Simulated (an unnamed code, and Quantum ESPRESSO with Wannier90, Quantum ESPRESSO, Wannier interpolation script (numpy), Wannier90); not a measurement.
**Do two codes agree on the Hall response of Tc?**

Aim: run one cell of Tc through two programs and see how far the Hall conductivities agree.

Program: unnamed code, and Quantum ESPRESSO with Wannier90. Level of theory: PBE, plane waves, spinors with spin–orbit coupling; Wannier interpolation. Results are calculated unless marked as measured.

### Step 1. Starting point

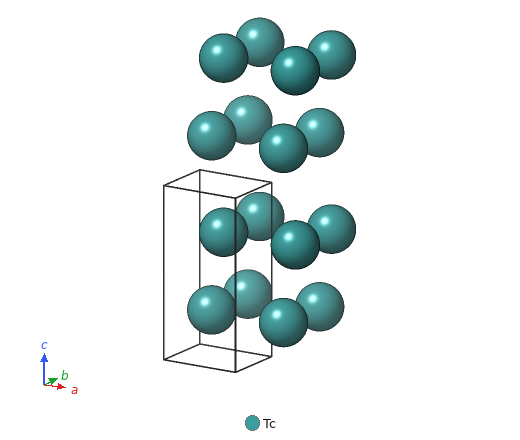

The cell as given, slightly off an axis (technetium teal). 2×2×2 cells are drawn.

The cell is taken from the Crystallography Open Database. 

### Step 2. The state with spin–orbit coupling, the unnamed code

A spin Hall current needs spin–orbit coupling here, so the states are spinors from the start. The run fixes the density and the energy scale for the windows of the Wannier step. A path through the zone is solved too, as a test for the model.

Contents of input.yaml:

```yaml
crystal:
  lattice:
    - [2.74, 0.0, 0.0]
    - [-1.37, 2.3729096064, 0.0]
    - [0.0, 0.0, 4.398]
  atoms:
    - { symbol: Tc, position: [0.3333333333, 0.6666666667, 0.25] }
    - { symbol: Tc, position: [0.6666666667, 0.3333333333, 0.75] }
kpoints:
  mp_grid: { grid: [9, 9, 5] }
  band_path:
    path:
      - [0.0, 0.0, 0.0]
      - [0.5, 0.0, 0.0]
      - [0.3333333333, 0.3333333333, 0.0]
      - [0.0, 0.0, 0.0]
      - [0.0, 0.0, 0.5]
      - [0.5, 0.0, 0.5]
    npoints: 15
scf:
  occupations: { method: fermi_dirac, width: 0.05 }
  n_extra_bands: 24
  max_iter: 120
  lower_state_search: "off"
hamiltonian:
  xc: pbe
magnetization:
  noncollinear: true
  spin_orbit: true
output:
  write_bands: true
  eigenvalues: true
checkpoint:
  write: ck
```

Run with:

```sh
$ dft run input.yaml --threads 4 --pin off --max-ram 9216MiB --backend cpu --events-out ev --progress --plain --runs-dir out
```

Numbers of over 12 decimals in the logs are rounded to 6 here.

What it wrote:

```text
scf.n_extra_bands = 24 over 30 filled bands (N_el = 30.0): the run solves 54 bands
Engine: dft, aarch64-unknown-linux-gnu
Pseudopotentials: kind: paw_fr
Pseudopotential: Tc, paw, valence charge 15, recommended cutoff 500 eV (normal), Tc.paw
Functional definition: PBE
  parameter kappa = 0.804
  parameter beta = 0.066725
  exchange = pbe_x(kappa = kappa, mu = beta*pi^2/3)
  correlation = pbe_c(beta = beta)
[...]
k-point 0: bands = [... 26 lower, 21.4286, 21.4286, 21.6707, 21.6707, 22.2129, 22.2129, 22.3367, 22.3367, ... 20 higher]
  k-point 1: bands = [... 26 lower, 21.2066, 21.2066, 21.4164, 21.4164, 22.7565, 22.7565, 22.8391, 22.8391, ... 20 higher]
  k-point 2: bands = [... 26 lower, 20.7860, 20.7860, 20.9341, 20.9341, 21.0484, 21.0484, 23.7547, 23.7547, ... 20 higher]
  k-point 35: bands = [... 26 lower, 20.6058, 20.6058, 22.1324, 22.1324, 22.7026, 22.7026, 24.9602, 24.9602, ... 20 higher]
[key lines of the parts left out:]
SCF converged after 7 iterations
Magnetization: |M| = 0.0000 μB,  M = (+0.0000, +0.0000, +0.0000) μB
Free energy (F): -10796.994732 eV
Fermi energy:    22.465326 eV
```

It took 9.2 s on 4 threads of Arm Neoverse V1, shared host; peak memory 0.47 GiB; 35 s of CPU time.

Numbers from this step:

* Fermi energy: 22.47 eV

The run, held to time reversal, converged; its Fermi energy lies at 22.47 eV on this program's zero.

### Step 3. The Wannier set

The dense sums are done on a tight-binding model made from this coarse mesh. The frozen window covers the Fermi energy, where the model has to be best; the outer window reaches high to give the trial orbitals states to project on.

Trial orbitals: Tc 5s, Tc 5p and Tc 4d (36 spinor functions). The windows are counted from the Fermi energy of the run before: outer to 42.2 eV above it, frozen to 3.0 eV.

input.yaml, the sections that differ from step 2:

```yaml
kpoints:
  mp_grid: { grid: [9, 9, 5] }
checkpoint:
  read: ck
output:
  wannier:
    kmesh: [6, 6, 3]
    projections:
      - { species: Tc, l: s, shell: 5 }
      - { species: Tc, l: p, shell: 5 }
      - { species: Tc, l: d, shell: 4 }
    seedname: w
    disentanglement:
      window: [14.93, 64.7]
      frozen_window: [14.93, 25.47]
      conv_tol: 1.0e-07
      mix: 1.0
    minimise: true
    stability_check: false
    conv_tol: 1.0e-05
    max_iter: 1500
    write_tb: true
# crystal, scf, hamiltonian, magnetization: as in step 2
```

What it wrote:

```text
Tc: the file doesn't list 5p, so it is added from the neutral free atom; the dataset's partial waves leave at most 2.9e-5 of an orbital's norm unspanned inside its sphere
scf.n_extra_bands = 24 over 30 filled bands (N_el = 30.0): the run solves 54 bands
Engine: dft, aarch64-unknown-linux-gnu
Pseudopotentials: kind: paw_fr
[...]
[key lines of the parts left out:]
SCF converged after 2 iterations
Magnetization: |M| = 0.0000 μB,  M = (+0.0000, +0.0000, +0.0000) μB
Free energy (F): -10796.994732 eV
Fermi energy:    22.465320 eV
```

It took 51 s on 4 threads; peak memory 0.94 GiB.

The states converged, but the program's own minimisation missed its tolerance. The overlaps were written, and the next step builds its model from them.

### Step 4. Sums over the zone

The spin Berry curvature peaks sharply where spin–orbit coupling splits states near the Fermi energy, so the sum is repeated on finer meshes, and a temperature smooths the occupation step.

A script picks the subspace from the projections, lowers the spread by a short descent, and takes spin and orbital operators from the orthonormalised projections. Pairs of states closer than 0.02 eV are damped in the spin and orbital sums (the key broadening serves the optics alone). Meshes are rounded to multiples of the Wannier mesh, and the results are averaged over the point group, which imposes its zeros and equalities. The tops of the windows are set anew from the energies on the Wannier mesh. The key l_leaves_out drops the listed p shells from the orbital operator. 

Contents of berry.in:

```
seed = w
model = projections
fermi_energy = 22.46533
temperature = 100
threads = 4
electrons = 14
meshes = 36 36 18  72 72 36  108 108 54
reduce_mesh = true
outer_window = 14.93 63.97
frozen_window = 14.93 25.47
subspace_iterations = 15
spread_steps = 150
start = atomic
l_leaves_out = 3 4  # p shells of the metals
broadening = 0.1
bands_file = bands.tsv
path = 0 0 0  0.5 0 0  0.33333333 0.33333333 0  0 0 0  0 0 0.5  0.5 0 0.5
check_window = 1.5
```

Run with:

```sh
$ python berry.py berry.in
```

What it wrote:

```text
Wannier interpolation of Berry-phase quantities

 bands 88, functions 36, k-points 108 (6 6 3), neighbours 8
 states in the outer window: 64 to 70; frozen: 16 to 24
 subspace: Omega_I = 32.2852 A^2 after 15 iterations; least singular value of the projections 4.43e-02; spread descent 150 steps; share on the trial orbitals 0.9867
 total spread 42.7066 A^2
   n      centre (A)                     spread (A^2)
   1    0.5890    2.0557    0.8572     1.3839
   2    0.6178    2.0247    1.3430     1.3957
   3    0.7877    0.3278    3.5644     1.3848
   4    1.8724    0.3466    3.6636     1.3419
   5    0.0257    1.9206    1.6178     1.3452
   6    0.0257    1.9229    0.5785     1.3396
[...]
sums are averaged over 48 operations of the point group (24 with time reversal)
 Fermi level of the model for 14 electrons at 100 K: 22.3771 eV (-88 meV from the typed one)

 bands on the path within 1.5 eV of the Fermi level: miss against the run's own, r.m.s. 13.1 meV, largest 137 meV (1114 levels)
 model ready after 47 s

 anomalous Hall conductivity at the Fermi level (S/cm)
   mesh            T = 0: yz          zx          xy    |  T: yz          zx          xy       seconds   points summed
   36   36   18          0.0         0.0         0.0  |         0.0         0.0         0.0      23.6     23328
   72   72   36          0.0         0.0         0.0  |         0.0         0.0         0.0      15.9     14364
  108  108   54          0.0         0.0         0.0  |         0.0         0.0         0.0      41.7     39960
 mesh 36 36 18: spin Hall z:xy x:yz y:zx     -96.1     -29.3     -81.0; orbital    4102.6    5423.8    4205.2; Nernst   0.000   0.000   0.000
 mesh 72 72 36: spin Hall z:xy x:yz y:zx    -148.5     -86.6     -69.2; orbital    4067.7    5416.7    4147.7; Nernst   0.000   0.000   0.000
 mesh 108 108 54: spin Hall z:xy x:yz y:zx    -187.0     -80.3     -95.9; orbital    4074.4    5434.8    4138.6; Nernst   0.000   0.000   0.000
 largest part removed by the averaging on the shifted mesh 36 36 18 (noise of model and mesh): ahc 94, shc 63, ohc 211

 at the Fermi level, T = 100 K: states below 14.000, density of states 1.801 /eV a cell
[...]
plasma energies xx yy zz (eV):    7.203    7.203    8.665
[...]
spin Hall conductivity ((hbar/e) S/cm); rows current, columns field
   x         0.0        0.0        0.0
             0.0        0.0      -80.3
             0.0       95.9        0.0
   y         0.0        0.0       80.3
             0.0        0.0        0.0
           -95.9        0.0        0.0
   z         0.0     -187.0        0.0
           187.0        0.0        0.0
             0.0        0.0        0.0
 orbital (atom-centred) Hall conductivity ((hbar/e) S/cm); rows current, columns field
   x         0.0        0.0        0.0
             0.0        0.0     5434.8
             0.0    -4138.6        0.0
   y         0.0        0.0    -5434.8
             0.0        0.0        0.0
          4138.6        0.0        0.0
   z         0.0     4074.4        0.0
         -4074.4        0.0        0.0
             0.0        0.0        0.0
[...]
done after 129 s
```

Elapsed: 2.2 min, on 4 threads; peak memory 0.55 GiB; 6.6 min of CPU time.

Counting electrons on the dense mesh moves the Fermi energy by -88 meV from the typed one; the mesh and smearing of the self-consistent run and the miss of the model all enter. All sums of the script use the moved value.

The model follows the run's bands within 1.5 eV of the Fermi energy to 13 meV r.m.s. and 137 meV at worst, inside the 50 and 400 meV that were set as limits.

On the meshes from coarse to fine the spin Hall component z:xy at 100 K reads -96, -148 and -187 (hbar/e) S/cm. The last step changes it by about 21 %, so the sum is not converged.

T = 100 K, mesh [108, 108, 54]. Spin Hall conductivity against shift of the Fermi energy, zero at the neutral filling; values in (hbar/e) S/cm:

| shift of the Fermi energy (eV) | z:xy | x:yz | y:zx |
| --- | --- | --- | --- |
| -1.4 | -769 | -1062 | -1161 |
| -1.2 | -826 | -726 | -915 |
| -1.0 | 156 | -387 | -393 |
| -0.8 | 61.3 | -432 | -544 |
| -0.6 | -167 | -160 | -345 |
| -0.4 | -140 | -259 | -397 |
| -0.2 | -290 | -282 | -365 |
| 0.0 | -187 | -80.3 | -95.9 |
| 0.2 | -174 | 91.4 | -17.9 |
| 0.4 | -176 | 163 | 230 |
| 0.6 | -158 | 30.7 | 155 |
| 0.8 | -169 | -77.7 | 16.8 |
| 1.0 | -111 | -73.3 | 14.5 |
| 1.2 | -17.8 | -28.2 | 14.9 |
| 1.4 | 76.9 | 37.7 | 1.50 |

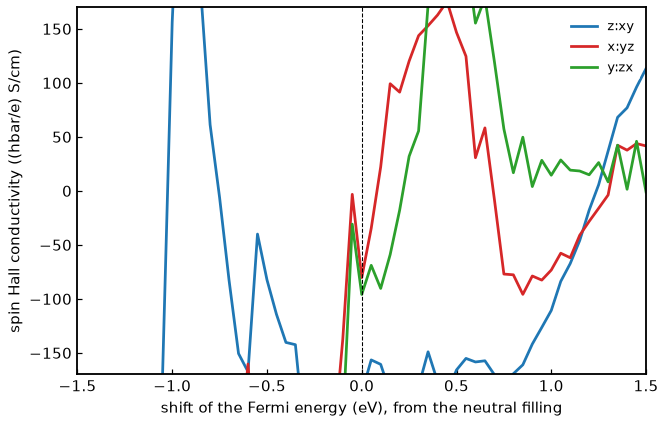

Spin Hall conductivity, plotted against shift of the Fermi energy. Below 1 eV the curve runs off the scale.

### Step 5. SCF on spinors, Quantum ESPRESSO

The second program starts from the same cell.

Contents of scf.in:

```
&control
  calculation = 'scf', prefix = 'w', outdir = './tmp', pseudo_dir = './pseudo'
/
&system
  ibrav = 0, nat = 2, ntyp = 1
  ecutwfc = 71
  occupations = 'smearing', smearing = 'fd', degauss = 0.003675
  nbnd = 55
  noncolin = .true., lspinorb = .true.
/
&electrons
  conv_thr = 1e-09, mixing_beta = 0.4, mixing_mode = 'plain', electron_maxstep = 100
/
CELL_PARAMETERS angstrom
 2.74000000 0.00000000 0.00000000
 -1.37000000 2.37290961 0.00000000
 0.00000000 0.00000000 4.39800000
ATOMIC_SPECIES
 Tc 1.0 Tc.upf
ATOMIC_POSITIONS crystal
 Tc 0.33333333 0.66666667 0.25000000
 Tc 0.66666667 0.33333333 0.75000000
K_POINTS automatic
 9 9 5 0 0 0
```

Run with:

```sh
$ OMP_NUM_THREADS=1 mpirun -n 4 pw.x -nk 4 -in scf.in > scf.out
```

What it wrote:

```text
[excerpt: banner, timings and solver notes left out]
Program PWSCF v.7.5 starts
     bravais-lattice index     =            0
     lattice parameter (alat)  =       5.1778  a.u.
     unit-cell volume          =     192.9672 (a.u.)^3
     number of atoms/cell      =            2
     number of atomic types    =            1
     number of electrons       =        30.00
     number of Kohn-Sham states=           55
[...]
Called by electrons:
     Called by c_bands:
     Called by *egterg:
     Called by h_psi:
     General routines
     Parallel routines
=------------------------------------------------------------------------------=
   JOB DONE.
=------------------------------------------------------------------------------=
=------------------------------------------------------------------------------=
   JOB DONE.
=------------------------------------------------------------------------------=
[key lines of the parts left out:]
!    total energy              =    -339.36827664 Ry
the Fermi energy is    22.7137 ev
convergence has been achieved in   8 iterations
```

Read from the output:

* Fermi energy: 22.71 eV

The run, held to time reversal, converged; its Fermi energy lies at 22.71 eV on this program's zero.

### Step 6. Non-self-consistent run

This interface needs every point of a uniform mesh, without symmetry, and many empty states for the outer window.

Contents of nscf.in:

```
&control
  calculation = 'nscf', prefix = 'w', outdir = './tmp', pseudo_dir = './pseudo', verbosity = 'low'
/
&system
  ibrav = 0, nat = 2, ntyp = 1
  ecutwfc = 71
  occupations = 'smearing', smearing = 'fd', degauss = 0.003675
  nbnd = 90
  noncolin = .true., lspinorb = .true.
  nosym = .true., noinv = .true.
/
&electrons
  conv_thr = 1e-09, mixing_beta = 0.4, mixing_mode = 'plain', electron_maxstep = 100, diago_full_acc = .true.
/
CELL_PARAMETERS angstrom
 2.74000000 0.00000000 0.00000000
 -1.37000000 2.37290961 0.00000000
 0.00000000 0.00000000 4.39800000
ATOMIC_SPECIES
 Tc 1.0 Tc.upf
ATOMIC_POSITIONS crystal
 Tc 0.33333333 0.66666667 0.25000000
 Tc 0.66666667 0.33333333 0.75000000
K_POINTS crystal
108
 0.0000000000 0.0000000000 0.0000000000 0.00925926
 0.0000000000 0.0000000000 0.3333333333 0.00925926
 0.0000000000 0.0000000000 0.6666666667 0.00925926
 ... (the rest of the uniform mesh)
```

Run with:

```sh
$ OMP_NUM_THREADS=1 mpirun -n 4 pw.x -nk 4 -in nscf.in > nscf.out
```

What it wrote:

```text
[excerpt: banner, timings and solver notes left out]
[banner, memory and clock lines left out]
     bravais-lattice index     =            0
     lattice parameter (alat)  =       5.1778  a.u.
     unit-cell volume          =     192.9672 (a.u.)^3
     number of atoms/cell      =            2
     number of atomic types    =            1
     number of electrons       =        30.00
     number of Kohn-Sham states=           90
     kinetic-energy cutoff     =      71.0000  Ry
     charge density cutoff     =     284.0000  Ry
[...]
Dense  grid:    15597 G-vectors     FFT dimensions: (  27,  27,  45)
     The potential is recalculated from file :
     ./tmp/w.save/charge-density
     Starting wfcs are   40 randomized atomic wfcs +   50 random wfcs
     Band Structure Calculation
     End of band structure calculation
     Number of k-points >= 100: set verbosity='high' to print the bands.
     the Fermi energy is    22.6256 ev
     (compare with:    22.7137 eV, computed in scf)
     XML data file, pseudopotentials, collected wavefunctions
```

Hardware: 4 MPI ranks.

### Step 7. The interface to Wannier90

Overlaps between neighbouring points give spreads and the position operator; the spin matrices serve the spin current.

Contents of pw2wan.in:

```
&inputpp
  outdir = './tmp', prefix = 'w', seedname = 'w'
  write_mmn = .true., write_amn = .true., write_spn = .true., spn_formatted = .true.
/
```

Run with:

```sh
$ OMP_NUM_THREADS=1 mpirun -n 4 pw2wannier90.x -in pw2wan.in > pw2wannier90.out
```

What it wrote:

```text
[excerpt: banner, timings and solver notes left out]
[banner, memory and clock lines left out]
     Reading nscf_save data
     ./tmp/w.save/
     IMPORTANT: XC functional enforced from input :
     Exchange-correlation= PBE
                           (   1   4   3   4   0   0   0)
     Any further DFT definition will be discarded
     Please, verify this is what you really want
     Reading collected, re-writing distributed wavefunctions
      Spin CASE ( non-collinear )
  Wannier mode is: standalone
  -----------------
  *** Reading nnkp
  -----------------
[...]
-0.000005    0.577353    0.401277  1  1  1    1.000000
[... cut ...]
  *** Compute  A projections
  Number of local k points =      108
  AMN calculated
  ---------------
  *** Compute  M
  ---------------
  Number of local k points =      108
  MMN calculated
  ------------------
  *** Compute  Spin
  ------------------
  Number of local k points =      108
  SPIN calculated
  *** Orbital terms are not computed
  *** SHC terms are not computed
  ----------------
  *** Write bands
  ----------------
  *** Plot info is not printed
  *** Parity info is not printed
  ------------
  *** Stop pp
  ------------
     Internal routines:
     Internal routines:
```

### Step 8. Wannier90

The subspace is chosen for smoothness across the zone with the frozen states kept; with no localisation steps the functions are the projections of the trial orbitals on that subspace.

Contents of w.win:

```
num_wann = 36
num_bands = 74
exclude_bands = 1-16
dis_win_max = 66.72
dis_froz_max = 25.71
dis_num_iter = 100
dis_conv_tol = 1e-7
dis_mix_ratio = 0.8
num_iter = 0
conv_tol = 1e-6
conv_window = 4
num_print_cycles = 50
guiding_centres = true
spinors = true
spn_formatted = true
write_u_matrices = true
begin projections
f=0.333333,0.666667,0.250000:s;p;d
f=0.666667,0.333333,0.750000:s;p;d
end projections
begin unit_cell_cart
ang
 2.74000000 0.00000000 0.00000000
 -1.37000000 2.37290961 0.00000000
 0.00000000 0.00000000 4.39800000
end unit_cell_cart
begin atoms_frac
Tc 0.33333333 0.66666667 0.25000000
Tc 0.66666667 0.33333333 0.75000000
end atoms_frac
mp_grid = 6 6 3
begin kpoints
 0.0000000000 0.0000000000 0.0000000000
 0.0000000000 0.0000000000 0.3333333333
 0.0000000000 0.0000000000 0.6666666667
 ... (the rest of the uniform mesh)
end kpoints
```

Run with:

```sh
$ OMP_NUM_THREADS=1 mpirun -n 4 wannier90.x w > wannier90.out
```

What it wrote:

```text
[excerpt: banners, tables of k-points and intermediate centres left out]
                                    SYSTEM
                                    ------
                              Lattice Vectors (Ang)
                    a_1     2.740000   0.000000   0.000000
                    a_2    -1.370000   2.372910   0.000000
                    a_3     0.000000   0.000000   4.398000
                   Unit Cell Volume:      28.59479  (Ang^3)
                        Reciprocal-Space Vectors (Ang^-1)
                    b_1     2.293133   1.323941  -0.000000
[...]
 All done: wannier90 exiting
```

Wannier90's subspace iteration was stopped at its cap, which is common practice; the check of the interpolation is the first test of the model.

Numbers from this step:

- gauge-invariant spread: 30.82 Å²
- diagonal spread: 0.1044 Å²
- off-diagonal spread: 21.99 Å²
- total spread: 52.91 Å²

Interpolated by postw90 (geninterp) along a path through the zone, the model misses the run's bands near the Fermi energy by 27 meV r.m.s. (225 meV at most).

(Continued in part 2 of 2.)

[Logs and program files are shortened in this print: banners, set-up blocks, solver, clock and traceback lines can be left out without a mark of their own.]

[Logs are printed without paths, hosts, clocks, repeated set-up lines and the standing remarks that a program may print on its own settings, such as how far it seeks lower states.]

[Hosts, paths, dates, database ids (printed as entryN), source tags and the programs' standing remarks are cut or masked in the printed files.]

[Where a cell is said to come from a database of computed structures, the database is the Materials Project.]

[Lattice constants of own cells that a recipe calls measured were typed without a cited source.]
